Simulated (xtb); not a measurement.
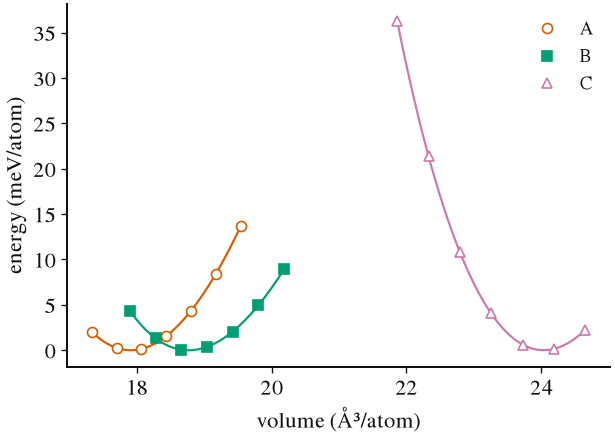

The picture above shows the energy against volume, with one curve for each compound, for KNi₂S₂, SrFe₂As₂ and Te₂Ru₂Se (all in space group I4/mmm (No. 139)). The labels are replaced by letters.

Computed with xtb 6.7.1: interatomic potential or force field; energies at scaled volumes of the given cell, shape and fractions fixed, counted from the fit's minimum, third-order Birch-Murnaghan fit.

```csv
setting,value
method,GFN-FF
potentials,GFN FF
```

### Which letter stands for which compound?

A: KNi2S2; B: SrFe2As2; C: Te2Ru2Se.

Caveats: periodic GFN-FF energy per atom depends on the supercell; shape and atomic fractions are frozen while scaling, which makes layered, chain and framework solids too stiff.

Timing: 3 timed runs behind this needed 0.35 to 1.1 s of wall time each, on one thread of various Arm Neoverse and Intel Xeon processors. Launch command: `xtb POSCAR --gfnff --grad`. The hosts were shared with other jobs.
